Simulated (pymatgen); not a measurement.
# KSbF₆ seen with X-rays and with neutrons

KSbF₆ in the tetragonal space group P4₂/mcm, a = 5.188 Å and c = 9.706 Å (computed by DFT). Both patterns were computed from this one structure by kinematic theory, for Cu Kα radiation (1.5418 Å) and neutrons of 2.52 Å (nuclear scattering alone). The axis Q = 4π sin θ/λ doesn’t depend on the wavelength, so lines of the same planes stand at the same place.

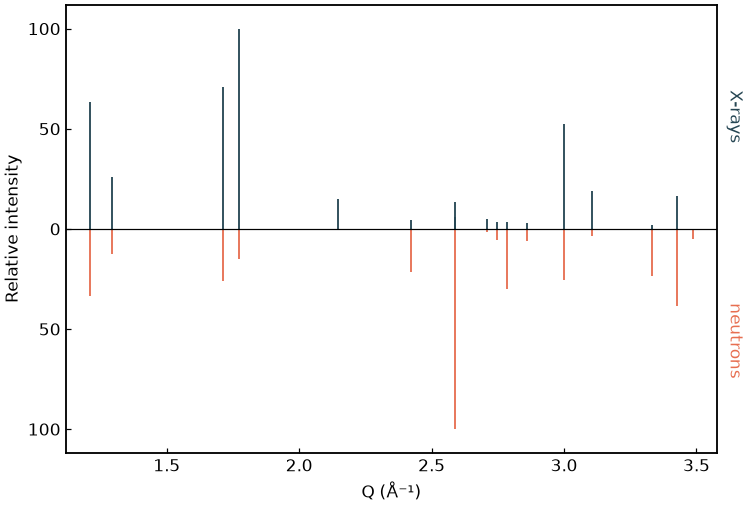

In the range that both cover, (102) (d = 3.544 Å) is the strongest line with X-rays and (113) (d = 2.427 Å) with neutrons. (113) goes from 13 % with X-rays to 100 % with neutrons. (102) goes from 100 % with X-rays to 15 % with neutrons. X-rays scatter from electrons, so Sb with 51 of them outweighs F with 9, and the atoms' scattering falls off towards high Q. Neutrons scatter from nuclei, without such a fall-off, and with scattering lengths that have nothing to do with the number of electrons: 5.6 fm for Sb, 3.7 fm for K and 5.7 fm for F. The X-ray pattern was computed with the atoms at rest, the neutron pattern with B factors of 0.9 to 1.6 Å². Both patterns are scaled to their strongest line in the range shown, and some weak lines are left out. The structure is taken as given: this run doesn't tell whether it is the form that the compound takes at room conditions.

Measured cost of the runs behind these results (pymatgen, KSbF6), all on 1 thread of AMD EPYC 7R43 (Zen 3), shared host:

| run | wall time |
| --- | --- |
| X-ray powder pattern | 4.4 s |
| neutron powder pattern | 4.5 s |
